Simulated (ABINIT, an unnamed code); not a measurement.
# AlAs (F-43m): Raman and infrared activity

Aim: Raman and infrared lines of AlAs (F-43m).

Method: DFT LDA, scalar-relativistic, plane waves, HGH norm-conserving pseudopotentials, in ABINIT 10.8.3.

**1. Set-up**

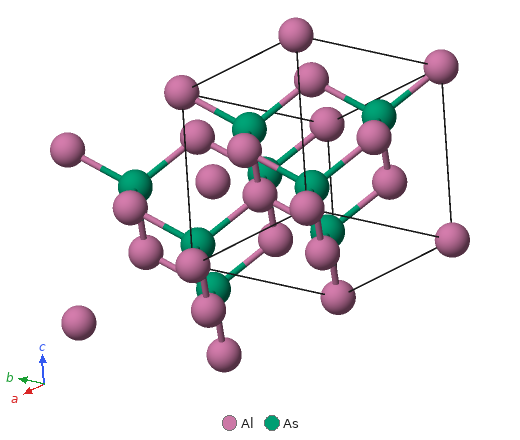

The starting structure, seen from a free direction (aluminium pink, arsenic teal). 2×1×1 cells are drawn. This picture shows the conventional cell, with its axes. Bonds to atoms that aren't drawn are left out. Some periodic images of atoms are drawn too.

**2. Relaxing the cell and atoms**

The harmonic expansion starts where the forces on the atoms vanish, and stress shifts the frequencies, so cell and atoms are relaxed with tight thresholds.

The starting cell comes from a relaxation made beforehand in the unnamed code (LDA, PseudoDojo NC).

relax.abi reads:

```
# relaxation
ionmov 2
optcell 2
ecutsm 0.5
dilatmx 1.08
ntime 40
tolmxf 2.0d-06
tolvrs 1.0d-14
prtwf 0
prtden 0
chksymtnons 0

# basis, mesh and filling
ecut 20.0
ixc 7
ngkpt 8 8 8
nshiftk 1
shiftk 0.0 0.0 0.0
istwfk *1
occopt 1
nband 4
nstep 100
diemac 9.0
prtebands 0
prtgsr 0

# cell and atoms
acell 3*1.0 Angstrom
rprim 
    0.0 2.81225807 2.81225807
    2.81225807 0.0 2.81225807
    2.81225807 2.81225807 0.0
ntypat 2
znucl 13 33
natom 2
typat 1 2
xred 
    0.0 0.0 0.0
    0.25 0.25 0.25
pp_dirpath "./pseudo"
pseudos "Al.hgh, As.hgh"
```

Command:

```bash
$ OMP_NUM_THREADS=1 mpirun -n 2 abinit relax.abi > relax.log
```

Numbers of over 12 decimals in the logs are rounded to 6 here.

relax.abo, the main output file:

```text
[banners, grids, parts of the stress and lines that vanish by symmetry left out]
- input  file    -> relax.abi
- output file    -> relax.abo
- root for input  files -> relaxi
[...]
Symmetries : space group F-4 3 m (#216); Bravais cF (face-center cubic)
[...]
mpw =        1639          nfft =       46656          nkpt =          29
[...]
== DATASET  1 ==================================================================
[...]
cutoff_energies: {ecut:  20.0, pawecutdg:  -1.0, }
[...]
Exchange-correlation functional for the present dataset will be:
  LDA: Perdew-Wang 92 LSD fit to Ceperley-Alder data - ixc=7
[...]
ETOT  1  -8.505813    -8.506E+00 8.396E-03 3.011E+01
 ETOT  2  -8.512517    -6.703E-03 1.558E-05 1.069E+00
 ETOT  3  -8.512651    -1.345E-04 1.851E-06 8.988E-02
 ETOT  4  -8.512662    -1.090E-05 1.222E-07 1.931E-03
 ETOT  5  -8.512662    -1.549E-07 3.992E-09 1.371E-05
[...]
At SCF step   11       vres2   =  2.99E-17 < tolvrs=  1.00E-14 =>converged.
[...]
sigma(1 1)=  1.58934432E-05  sigma(3 2)=  0.00000000E+00
  sigma(2 2)=  1.58934432E-05  sigma(3 1)=  0.00000000E+00
  sigma(3 3)=  1.58934432E-05  sigma(2 1)=  0.00000000E+00
[...]
convergence: {deltae: -2.309E-14, res2:  2.994E-17, residm:  1.514E-17, diffor: null, }
etotal    :  -8.51266212E+00
[...]
ETOT  1  -8.512668    -8.513E+00 4.210E-09 3.415E-03
[...]
At SCF step    8       vres2   =  1.60E-15 < tolvrs=  1.00E-14 =>converged.
[...]
sigma(1 1)=  1.23627523E-05  sigma(3 2)=  0.00000000E+00
  sigma(2 2)=  1.23627523E-05  sigma(3 1)=  0.00000000E+00
  sigma(3 3)=  1.23627523E-05  sigma(2 1)=  0.00000000E+00
[...]
convergence: {deltae: -3.553E-14, res2:  1.603E-15, residm:  5.558E-19, diffor: null, }
etotal    :  -8.51266818E+00
[...]
ETOT  1  -8.512671    -8.513E+00 4.279E-08 4.108E-02
[...]
At SCF step    9       vres2   =  1.71E-16 < tolvrs=  1.00E-14 =>converged.
[...]
sigma(1 1)= -1.16797170E-07  sigma(3 2)=  0.00000000E+00
  sigma(2 2)= -1.16797170E-07  sigma(3 1)=  0.00000000E+00
  sigma(3 3)= -1.16797170E-07  sigma(2 1)=  0.00000000E+00
[...]
convergence: {deltae: -1.084E-13, res2:  1.712E-16, residm:  8.109E-20, diffor: null, }
etotal    :  -8.51267737E+00
[...]
ETOT  1  -8.512677    -8.513E+00 2.070E-12 3.569E-06
[...]
ETOT  6  -8.512677    -3.357E-13 4.271E-19 2.935E-14
 ETOT  7  -8.512677     2.487E-13 1.169E-20 2.753E-16
 At SCF step    7       vres2   =  2.75E-16 < tolvrs=  1.00E-14 =>converged.
[...]
sigma(1 1)=  1.74323503E-09  sigma(3 2)=  0.00000000E+00
  sigma(2 2)=  1.74323503E-09  sigma(3 1)=  0.00000000E+00
  sigma(3 3)=  1.74323503E-09  sigma(2 1)=  0.00000000E+00
[...]
convergence: {deltae:  2.487E-13, res2:  2.753E-16, residm:  1.169E-20, diffor: null, }
etotal    :  -8.51267738E+00
[...]
At Broyd/MD step   4, gradients are converged :
[...]
sigma(1 1)=  1.74323503E-09  sigma(3 2)=  0.00000000E+00
  sigma(2 2)=  1.74323503E-09  sigma(3 1)=  0.00000000E+00
  sigma(3 3)=  1.74323503E-09  sigma(2 1)=  0.00000000E+00
[...]
- sigma(1 1)=  5.12877453E-05  sigma(3 2)=  0.00000000E+00
- sigma(2 2)=  5.12877453E-05  sigma(3 1)=  0.00000000E+00
- sigma(3 3)=  5.12877453E-05  sigma(2 1)=  0.00000000E+00
[...]
fcart     -0.0000000000E+00 -0.0000000000E+00 -0.0000000000E+00
           strten      1.7432350294E-09  1.7432350294E-09  1.7432350294E-09
================================================================================

[key lines of the parts left out:]
pressure_GPa:  -5.1288E-05
Total energy (etotal) [Ha]= -8.51267737530966E+00
```

Run time: 11 s. Hardware: 2 MPI ranks of Arm Neoverse V2, shared host; 22 s of CPU time.

The steps of the relaxation:

```tsv
step	energy less that of the first step (eV)	largest force (eV/Å)	volume (Å³)
1	0.0000	0.0000	44.48
2	-0.0002	0.0000	44.42
3	-0.0004	0.0000	44.20
4	-0.0004	0.0000	44.20
```

```tsv
conventional cell, symmetrised	before	after	change
a (Å)	5.625	5.613	-0.2 %
b (Å)	5.625	5.613	-0.2 %
c (Å)	5.625	5.613	-0.2 %
volume (Å³/atom)	22.24	22.10	-0.6 %
```

The relaxed structure:

```
Al As
1.0
     0.00000    2.80630    2.80630
     2.80630    0.00000    2.80630
     2.80630    2.80630    0.00000
Al As
1 1
Cartesian
  0.0000 0.0000 0.0000
  1.4031 1.4031 1.4031
```

Read from the output:

```
volume per atom : 22.10 Å³
pressure        : -5.13e-5 GPa
```

The volume changes by -0.6 % from the cell with which this run began.

**3. Self-consistent run for the response**

The response is built on these wavefunctions, so the potential is converged far more tightly than an energy would need. The mesh is shifted off Γ, since shifted meshes converge sums over the zone faster.

gs.abi reads:

```
# ground state
tolvrs 1.0d-16
prtden 1
prtwf 1

# basis, mesh and filling
ecut 20.0
ixc 7
ngkpt 6 6 6
nshiftk 4
shiftk 
    0.5 0.5 0.5
    0.5 0.0 0.0
    0.0 0.5 0.0
    0.0 0.0 0.5
istwfk *1
occopt 1
nband 4
nstep 100
diemac 9.0
prtebands 0
prtgsr 0

# cell and atoms
acell 3*1.0 Angstrom
rprim 
    0.0 2.806295537 2.806295537
    2.806295537 0.0 2.806295537
    2.806295537 2.806295537 0.0
ntypat 2
znucl 13 33
natom 2
typat 1 2
xred 
    0.0 0.0 0.0
    0.25 0.25 0.25
pp_dirpath "./pseudo"
pseudos "Al.hgh, As.hgh"
```

Command:

```bash
$ OMP_NUM_THREADS=1 mpirun -n 2 abinit gs.abi > gs.log
```

gs.abo, the main output file:

```text
[banners, grids, parts of the stress and lines that vanish by symmetry left out]
- input  file    -> gs.abi
- output file    -> gs.abo
- root for input  files -> gsi
[...]
Symmetries : space group F-4 3 m (#216); Bravais cF (face-center cubic)
[...]
mpw =        1291          nfft =       32768          nkpt =          28
[...]
== DATASET  1 ==================================================================
[...]
cutoff_energies: {ecut:  20.0, pawecutdg:  -1.0, }
[...]
Exchange-correlation functional for the present dataset will be:
  LDA: Perdew-Wang 92 LSD fit to Ceperley-Alder data - ixc=7
[...]
ETOT  1  -8.507370    -8.507E+00 6.529E-03 1.949E+01
 ETOT  2  -8.512711    -5.340E-03 5.679E-07 5.989E-01
 ETOT  3  -8.512789    -7.809E-05 5.512E-07 4.407E-02
 ETOT  4  -8.512796    -7.015E-06 7.970E-08 1.125E-03
 ETOT  5  -8.512796    -1.710E-07 1.280E-09 2.031E-05
[...]
ETOT 10  -8.512796    -1.936E-13 2.833E-18 1.843E-14
 ETOT 11  -8.512796     1.723E-13 6.831E-20 3.161E-17
 At SCF step   11       vres2   =  3.16E-17 < tolvrs=  1.00E-16 =>converged.
[...]
sigma(1 1)=  9.93024581E-06  sigma(3 2)=  0.00000000E+00
  sigma(2 2)=  9.93024581E-06  sigma(3 1)=  0.00000000E+00
  sigma(3 3)=  9.93024581E-06  sigma(2 1)=  0.00000000E+00
[...]
convergence: {deltae:  1.723E-13, res2:  3.161E-17, residm:  6.831E-20, diffor: null, }
etotal    :  -8.51279599E+00
[...]
sigma(1 1)=  9.93024581E-06  sigma(3 2)=  0.00000000E+00
  sigma(2 2)=  9.93024581E-06  sigma(3 1)=  0.00000000E+00
  sigma(3 3)=  9.93024581E-06  sigma(2 1)=  0.00000000E+00
[...]
- sigma(1 1)=  2.92157918E-01  sigma(3 2)=  0.00000000E+00
- sigma(2 2)=  2.92157918E-01  sigma(3 1)=  0.00000000E+00
- sigma(3 3)=  2.92157918E-01  sigma(2 1)=  0.00000000E+00
[...]
fcart     -0.0000000000E+00 -0.0000000000E+00 -0.0000000000E+00
           strten      9.9302458096E-06  9.9302458096E-06  9.9302458096E-06
================================================================================

[key lines of the parts left out:]
pressure_GPa:  -2.9216E-01
```

Elapsed: 2.4 s, on 2 MPI ranks.

Read from the output:

* pressure: -0.2922 GPa

The cell stands at -0.29 GPa: the relaxation ran with a smoothed cutoff and on another k mesh.

**4. The gap at rest**

Empty bands on the ground state's density check that the gap assumed so far is there in this cell.

gap.abi reads:

```
# empty bands on the ground state's density
iscf -2
getden_filepath "gso_DEN"
tolwfr 1.0d-12
nbdbuf 2
prtwf 0

# basis, mesh and filling
ecut 20.0
ixc 7
ngkpt 8 8 8
nshiftk 1
shiftk 0.0 0.0 0.0
istwfk *1
occopt 1
nband 8
nstep 100
diemac 9.0
prtebands 0
prtgsr 0

# cell and atoms
acell 3*1.0 Angstrom
rprim 
    0.0 2.806295537 2.806295537
    2.806295537 0.0 2.806295537
    2.806295537 2.806295537 0.0
ntypat 2
znucl 13 33
natom 2
typat 1 2
xred 
    0.0 0.0 0.0
    0.25 0.25 0.25
pp_dirpath "./pseudo"
pseudos "Al.hgh, As.hgh"
```

Command:

```bash
$ OMP_NUM_THREADS=1 mpirun -n 2 abinit gap.abi > gap.log
```

gap.abo, the main output file:

```text
[banners, grids, parts of the stress and lines that vanish by symmetry left out]
- input  file    -> gap.abi
- output file    -> gap.abo
- root for input  files -> gapi
[...]
Symmetries : space group F-4 3 m (#216); Bravais cF (face-center cubic)
[...]
mpw =        1288          nfft =       32768          nkpt =          29
[...]
== DATASET  1 ==================================================================
[...]
cutoff_energies: {ecut:  20.0, pawecutdg:  -1.0, }
[...]
Exchange-correlation functional for the present dataset will be:
  LDA: Perdew-Wang 92 LSD fit to Ceperley-Alder data - ixc=7
[...]
-outvars: echo values of variables after computation
            acell      1.8897261259E+00  1.8897261259E+00  1.8897261259E+00 Bohr
================================================================================
```

Elapsed: 2.1 s, on 2 MPI ranks.

Read from the output:

* gap on the k-mesh: 1.329 eV

In this cell the gap on the mesh is 1.3 eV, indirect (smallest direct 2.1 eV), so fixed occupations hold.

**5. Zone-centre response**

The derivative of the wavefunctions by k comes first, since the response to a field is built on it; then the field and the displacements that symmetry doesn't supply are solved at q = 0. By the 2n+1 theorem the first-order wavefunctions also give third derivatives: Raman tensors and the non-linear susceptibility.

It reads the wavefunctions written in step 3.

dfpt_gamma.abi reads:

```
ndtset 3

# common to the responses
getwfk_filepath "gso_WFK"
kptopt 2
nqpt 1
qpt 0.0 0.0 0.0
asr 0
chneut 0

# d/dk
rfelfd1 2
rfdir1 1 1 1
iscf1 -3
tolwfr1 1.0d-20

# displacements, field
rfphon2 1
rfatpol2 1 2
rfdir2 1 1 1
rfelfd2 3
getddk2 1
tolvrs2 1.0d-10
prepanl2 1
prtden2 1

# third order
optdriver3 5
getden_filepath3 "gso_DEN"
get1den3 2
get1wf3 2
getddk3 1
d3e_pert1_elfd3 1
d3e_pert1_phon3 1
d3e_pert1_atpol3 1 2
d3e_pert1_dir3 1 1 1
d3e_pert2_elfd3 1
d3e_pert2_dir3 1 1 1
d3e_pert3_elfd3 1
d3e_pert3_dir3 1 1 1
usepead3 1
tolvrs3 1.0d-10

# basis, mesh and filling
ecut 20.0
ixc 7
ngkpt 6 6 6
nshiftk 4
shiftk 
    0.5 0.5 0.5
    0.5 0.0 0.0
    0.0 0.5 0.0
    0.0 0.0 0.5
istwfk *1
occopt 1
nband 4
nstep 100
diemac 9.0
prtebands 0
prtgsr 0

# cell and atoms
acell 3*1.0 Angstrom
rprim 
    0.0 2.806295537 2.806295537
    2.806295537 0.0 2.806295537
    2.806295537 2.806295537 0.0
ntypat 2
znucl 13 33
natom 2
typat 1 2
xred 
    0.0 0.0 0.0
    0.25 0.25 0.25
pp_dirpath "./pseudo"
pseudos "Al.hgh, As.hgh"
```

Command:

```bash
$ OMP_NUM_THREADS=1 mpirun -n 2 abinit dfpt_gamma.abi > dfpt_gamma.log
```

dfpt_gamma.abo, the main output file:

```text
[banners, grids, parts of the stress and lines that vanish by symmetry left out]
- input  file    -> dfpt_gamma.abi
- output file    -> dfpt_gamma.abo
- root for input  files -> dfpt_gammai
[...]
DATASET    1 : space group F-4 3 m (#216); Bravais cF (face-center cubic)
[...]
nfft =       32768          nkpt =         432
[...]
DATASET    2 : space group F-4 3 m (#216); Bravais cF (face-center cubic)
[...]
nfft =       32768          nkpt =         432
[...]
DATASET    3 : space group F-4 3 m (#216); Bravais cF (face-center cubic)
[...]
mpw =        1291          nfft =       32768          nkpt =         432
[...]
== DATASET  1 ==================================================================
[...]
cutoff_energies: {ecut:  20.0, pawecutdg:  -1.0, }
[...]
Exchange-correlation functional for the present dataset will be:
  LDA: Perdew-Wang 92 LSD fit to Ceperley-Alder data - ixc=7
[...]
- 33.00000   5.00000     10605                znucl, zion, pspdat
[...]
Perturbation : derivative vs k along direction   1
[...]
-ETOT  1  -8.610454     -8.610E+00 1.529E-01 0.000E+00
 ETOT  2  -8.629388     -1.893E-02 3.606E-03 0.000E+00
 ETOT  3  -8.629504     -1.165E-04 4.249E-05 0.000E+00
 ETOT  4  -8.629506     -1.155E-06 7.478E-07 0.000E+00
 ETOT  5  -8.629506     -1.582E-08 1.361E-08 0.000E+00
[...]
At SCF step   13   max residual=  9.99E-21 < tolwfr=  1.00E-20 =>converged.
[...]
Perturbation : derivative vs k along direction   2
[...]
-ETOT  1  -8.610454     -8.610E+00 1.529E-01 0.000E+00
[...]
At SCF step   13   max residual=  9.99E-21 < tolwfr=  1.00E-20 =>converged.
[...]
Perturbation : derivative vs k along direction   3
[...]
-ETOT  1  -8.610454     -8.610E+00 1.529E-01 0.000E+00
[...]
At SCF step   13   max residual=  9.99E-21 < tolwfr=  1.00E-20 =>converged.
[...]
1        1       3.6100897486   -0.0000000000
     1        2       1.8050448743   -0.0000000000
     1        3       1.8050448743   -0.0000000000
     2        1       1.8050448743   -0.0000000000
     2        2       3.6100897486   -0.0000000000
     2        3       1.8050448743   -0.0000000000
     3        1       1.8050448743   -0.0000000000
     3        2       1.8050448743   -0.0000000000
     3        3       3.6100897486   -0.0000000000
[...]
== DATASET  2 ==================================================================
[...]
cutoff_energies: {ecut:  20.0, pawecutdg:  -1.0, }
[...]
Exchange-correlation functional for the present dataset will be:
  LDA: Perdew-Wang 92 LSD fit to Ceperley-Alder data - ixc=7
[...]
Perturbation : displacement of atom   1   along direction   1
[...]
-ETOT  1   6.907109     -2.623E+01 1.615E-01 3.944E+03
[...]
At SCF step    9       vres2   =  3.29E-12 < tolvrs=  1.00E-10 =>converged.
[...]
Perturbation : displacement of atom   2   along direction   1
[...]
-ETOT  1   33.674268146867     -1.492E+02 4.592E-01 6.021E+04
[...]
At SCF step    9       vres2   =  6.08E-11 < tolvrs=  1.00E-10 =>converged.
[...]
Perturbation : homogeneous electric field along direction   1
[...]
-ETOT  1  -198.12510193811     -1.981E+02 1.375E+01 2.297E+04
[...]
At SCF step   10       vres2   =  4.65E-12 < tolvrs=  1.00E-10 =>converged.
[...]
Perturbation : homogeneous electric field along direction   2
[...]
-ETOT  1  -198.12510193844     -1.981E+02 1.375E+01 2.297E+04
[...]
At SCF step   10       vres2   =  4.65E-12 < tolvrs=  1.00E-10 =>converged.
[...]
Perturbation : homogeneous electric field along direction   3
[...]
-ETOT  1  -198.12510193876     -1.981E+02 1.375E+01 2.297E+04
[...]
ETOT  9  -210.01406476926     -6.253E-12 1.450E-13 1.724E-10
 ETOT 10  -210.01406476926      3.695E-13 3.586E-15 4.650E-12
 At SCF step   10       vres2   =  4.65E-12 < tolvrs=  1.00E-10 =>converged.
[...]
Dielectric tensor, in cartesian coordinates,
[...]
1    4   1    4         9.4037858347        -0.0000000000
   1    4   2    4        -0.0000000000        -0.0000000000
   1    4   3    4        -0.0000000000        -0.0000000000
   2    4   1    4        -0.0000000000        -0.0000000000
   2    4   2    4         9.4037858347        -0.0000000000
   2    4   3    4        -0.0000000000        -0.0000000000
   3    4   1    4        -0.0000000000        -0.0000000000
   3    4   2    4        -0.0000000000        -0.0000000000
   3    4   3    4         9.4037858347        -0.0000000000
  Effective charges, in cartesian coordinates,
[...]
1    1   1    4         2.1390211049         0.0000000000
   2    1   1    4        -0.0000000000         0.0000000000
   3    1   1    4        -0.0000000000         0.0000000000
   1    2   1    4        -2.1433178289         0.0000000000
   2    2   1    4        -0.0000000000         0.0000000000
[...]
Effective charges, in cartesian coordinates,
[...]
2    4   1    2         0.0000000000         0.0000000000
   3    4   1    2        -0.0000000000         0.0000000000
   1    4   2    2         0.0000000000         0.0000000000
   2    4   2    2        -2.1433178548         0.0000000000
   3    4   2    2         0.0000000000         0.0000000000
   1    4   3    2        -0.0000000000         0.0000000000
   2    4   3    2        -0.0000000000         0.0000000000
   3    4   3    2        -2.1433178548         0.0000000000
  Phonon wavevector (reduced coordinates) :  0.00000  0.00000  0.00000
 Phonon energies in Hartree :
[...]
Phonon frequencies in cm-1    :
-  1.660206E+00  1.660206E+00  1.660206E+00  3.575117E+02  3.575117E+02
-  3.575117E+02
  Phonon at Gamma, with non-analyticity in the
[...]
Phonon energies in Hartree :
[...]
Phonon frequencies in cm-1    :
-  1.660206E+00  1.660206E+00  1.665343E+00  3.575117E+02  3.575117E+02
-  3.938884E+02
  Phonon at Gamma, with non-analyticity in the
[...]
Phonon energies in Hartree :
[...]
Phonon frequencies in cm-1    :
-  1.660206E+00  1.660206E+00  1.665343E+00  3.575117E+02  3.575117E+02
-  3.938884E+02
  Phonon at Gamma, with non-analyticity in the
[...]
Phonon energies in Hartree :
[...]
Phonon frequencies in cm-1    :
-  1.660206E+00  1.660206E+00  1.665343E+00  3.575117E+02  3.575117E+02
-  3.938884E+02
[...]
== DATASET  3 ==================================================================
[...]
cutoff_energies: {ecut:  20.0, pawecutdg:  -1.0, }
[...]
Exchange-correlation functional for the present dataset will be:
  LDA: Perdew-Wang 92 LSD fit to Ceperley-Alder data - ixc=7
[...]
j1 : displacement of atom   1 along direction   1
[...]
j1 : displacement of atom   2 along direction   1
[...]
j2 : displacement of atom   1 along direction   1
[...]
j2 : displacement of atom   2 along direction   1
[...]
j2 : displacement of atom   1 along direction   1
[...]
j2 : displacement of atom   2 along direction   1
[...]
1          1       -0.000000000       -0.000000000       -0.000000000
[...]
1          2        0.000000000       -0.000000000       -0.099074013
[...]
1          3       -0.000000000       -0.099074013       -0.000000000
[...]
2          1        0.000000001       -0.000000000       -0.000000000
[...]
2          2       -0.000000001        0.000000001        0.098698271
[...]
2          3        0.000000001        0.098698271        0.000000001
[...]
strten2     0.0000000000E+00  0.0000000000E+00  0.0000000000E+00
           strten3     0.0000000000E+00  0.0000000000E+00  0.0000000000E+00
================================================================================
```

Wall time 3.3 min (2 MPI ranks); 6.6 min of CPU time.

Read from the output:

```yaml
miss_of_the_charge_sum_rule: 0.004297 e
largest_acoustic_frequency_at_the_zone_centre_before_the_sum_rule: 1.66 cm⁻¹
highest_optical_zone_centre_mode_no_lo_to_term: 357.5 cm⁻¹
lowest_optical_zone_centre_mode: 357.5 cm⁻¹
mean_high_frequency_dielectric_constant: 9.404
largest_born_charge_in_size_third_of_the_trace: 2.143 e
```

Born charge (rows field, columns displacement), before the sum rule (e), principal values of the symmetric part by kind of site:

```tsv
atom	atoms with these values	low	middle	high	mean
Al1	1	2.14	2.14	2.14	2.14
As2	1	-2.14	-2.14	-2.14	-2.14
```

In full for Al1:

```
2.14 0.00 0.00
0.00 2.14 0.00
0.00 0.00 2.14
```

High-frequency dielectric tensor:

```
9.40 0.00 0.00
0.00 9.40 0.00
0.00 0.00 9.40
```

The acoustic modes at Γ come out as far as 1.7 cm⁻¹ from zero, where they should vanish, a small numerical error; the Born charges miss their sum rule by 0.0043 e, which is good.

(Part 1 of 3 ends here.)

[Host names and launcher messages were left out of these logs when they were recorded.]

[Logs are printed without paths, hosts, clocks, repeated set-up lines and the standing remarks that a program may print on its own settings, such as how far it seeks lower states.]

[Hosts, paths, dates, database ids (printed as entryN), source tags and the programs' standing remarks are cut or masked in the printed files.]
